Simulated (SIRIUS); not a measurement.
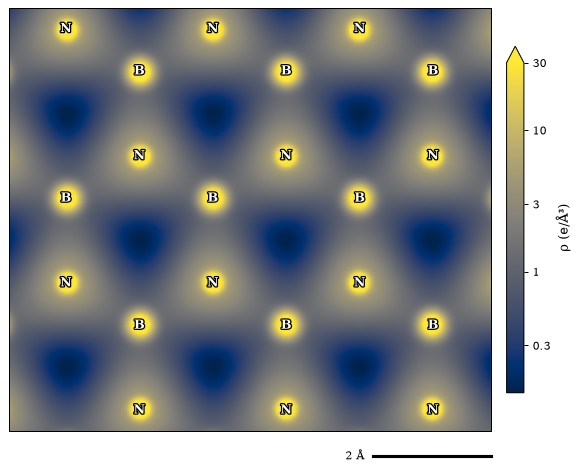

*BN. Electron density on the (001) plane of the conventional cell.*

Space group R3m; a structure from a database of computed crystals, not necessarily the ambient phase.

The calculation used Kohn-Sham DFT of a periodic cell, PBE, all-electron FP-LAPW (SIRIUS).

The calculation's input:

```
{
  "control": {
    "processing_unit": "cpu",
    "std_evp_solver_name": "lapack",
    "gen_evp_solver_name": "lapack",
    "verbosity": 2,
    "print_forces": true,
    "ortho_rf": true,
    "use_second_variation": true,
    "rmt_max": 3.0,
    "num_bands_to_print": 12,
    "save_wf": true
  },
  "parameters": {
    "electronic_structure_method": "full_potential_lapwlo",
    "xc_functionals": ["XC_GGA_X_PBE", "XC_GGA_C_PBE"],
    "core_relativity": "dirac",
    "valence_relativity": "iora",
    "num_fv_states": 12,
    "smearing": "fermi_dirac",
    "smearing_width": 0.0003674932,
    "pw_cutoff": 28,
    "gk_cutoff": 5.47,
    "lmax_apw": 10,
    "lmax_rho": 8,
    "lmax_pot": 8,
    "num_mag_dims": 0,
    "auto_rmt": 0,
    "ngridk": [12, 12, 12],
    "shiftk": [0, 0, 0],
    "num_dft_iter": 80,
    "energy_tol": 1e-07,
    "density_tol": 1e-05,
    "use_symmetry": true
  },
  "settings": {"tol_ne": 1e-10},
  "iterative_solver": {"type": "exact"},
  "mixer": {"type": "anderson", "beta": 0.5, "max_history": 8},
  "unit_cell": {
    "lattice_vectors": [
      [2.3642775188, 1.3650162619, 6.3739222586],
      [-2.3642775188, 1.3650162619, 6.3739222586],
      [0.0, -2.7300325238, 6.3739222586]
    ],
    "atom_types": ["B", "N"],
    "atom_files": {"B": "B.json", "N": "N.json"},
    "atoms": {"B": [[0.0003288, 0.0003288, 0.0003288]], "N": [[0.6672382, 0.6672382, 0.6672382]]}
  }
}
```

Command:

```sh
OMP_NUM_THREADS=1 sirius.scf --input=sirius_start.json --output=start.json
OMP_NUM_THREADS=1 sirius.scf --input=sirius.json --output=output.json --task=1
```

Below, planes, directions and counts refer to the conventional cell (a = 2.50 Å, b = 2.50 Å, c = 10.12 Å, α = 90.00°, β = 90.00°, γ = 120.00°).

Question: Interpret the plot.

Answer: The section cuts through N and B sites.
B–N (1.44 Å): ρ at the midpoint is about 1.8 e/Å³.
Between the atoms the lowest density in this plane is 0.14 e/Å³.

The PBE single point behind this (2 atoms in its input) took 3.8 min of wall time on one thread of Arm Neoverse V1. The host was shared, so the time is rough.
